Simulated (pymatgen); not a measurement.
# MgTe₂ with part of its Mg replaced by Sr

MgTe₂ in the cubic space group Pa3̄; a = 7.025 Å. Kinematic patterns for neutrons of 2.0775 Å, with 40 % of the Mg atoms replaced at random by Sr. Each pattern is scaled to its strongest line.

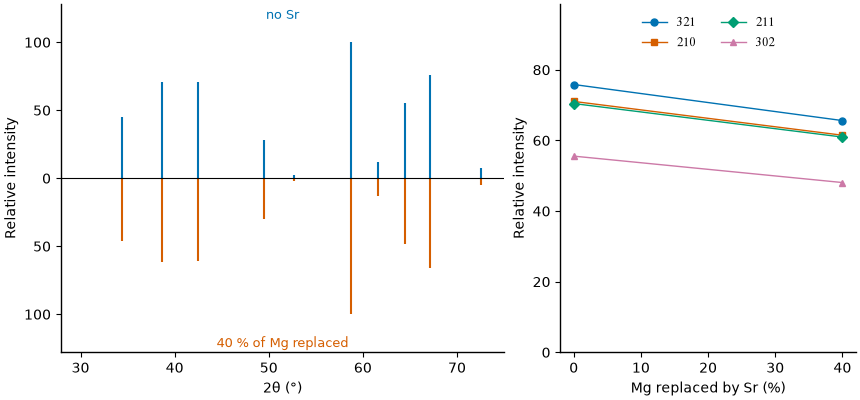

(321) at 67.18° changes most, from 76 % of the strongest line to 66 %. For neutrons Mg has a scattering length of 5.4 fm and Sr one of 7.0 fm, so the site's average goes to 6.0 fm. The cell was kept fixed, so the lines stay where they are; in a real solid solution the lattice constants would change too and shift them.

Values given without a source come from calculations.

Run times and hardware (pymatgen, neutron powder pattern, MgTe2): 2 runs, 2.3 to 2.4 s each, on 1 thread of Arm Neoverse N1, shared host.
